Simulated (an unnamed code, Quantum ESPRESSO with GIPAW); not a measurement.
# From 13C NMR to local structure in CH4N2O

A crystal of composition CH4N2O (one database entry, not always the ambient form) has the 13C spectrum and parameters below, calculated by GIPAW (PBEsol; shifts against TMS, scatter of the reference line 0.8 ppm; spans on the shift scale).

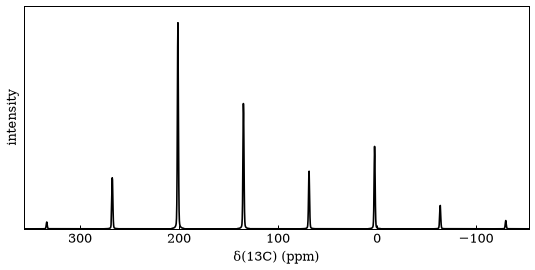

Simulated spectrum: 13C MAS at 10 kHz, 14.1 T (151.0 MHz), lines broadened by 1.2 ppm; rigid lattice, with dipolar and J couplings left out. Lines over 1.5 % of the strongest (ppm: area): 333.6: 0.03, 267.4: 0.26, 201.1: 1.00, 134.9: 0.62, 68.7: 0.29, 2.4: 0.40, -63.8: 0.12, -130.0: 0.04.

```
line  δ_iso (ppm)  relative area  span (ppm)  skew
   A        134.9              1       333.7  1.00
```

Q: What surrounds each C site, and how symmetric is it?

A: skew ±1 point to an axis of order three or more.  The structure behind these values (space group P4/nmm; other structures could give like values):

```
line  surroundings  neighbours     bonds (Å)  site symmetry
   A           CON           2  1.20 to 1.21            4mm
```

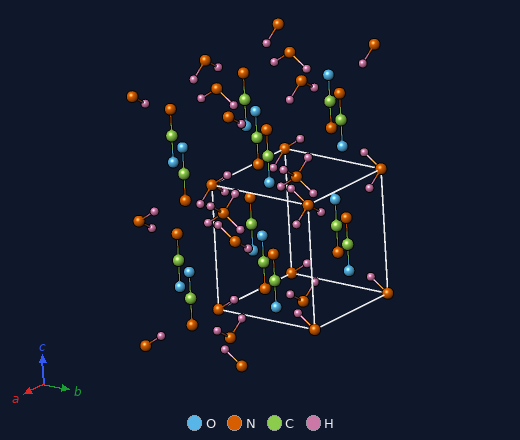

The structure (oxygen blue, nitrogen orange, carbon green, hydrogen pink). 2×1×2 cells are drawn. Some periodic images of atoms are drawn too.

Wall times in the study that this comes from, which may hold more runs than are used here (PBEsol, H4CN2O, 16 atoms, k-mesh 4×4×3, cutoff 55 Ry), all on 4 MPI ranks of Arm Neoverse V2, shared host:

| program | run | wall time |
| --- | --- | --- |
| Quantum ESPRESSO's pw.x | SCF | 20 s |
| Quantum ESPRESSO's gipaw.x | NMR shieldings | 1.8 min |

Each time is that of one step. Some steps read the files of earlier runs, which need not all be listed here.

[Banner, clock, file and message-heading lines were taken out of the pw.x and gipaw.x logs.]

[Logs are printed without paths, hosts, clocks, repeated set-up lines and the standing remarks that a program may print on its own settings, such as how far it seeks lower states.]

[Hosts, paths, dates, database ids (printed as entryN), source tags and the programs' standing remarks are cut or masked in the printed files.]

[This study's Quantum ESPRESSO runs used a patched development version (8.0dev).]
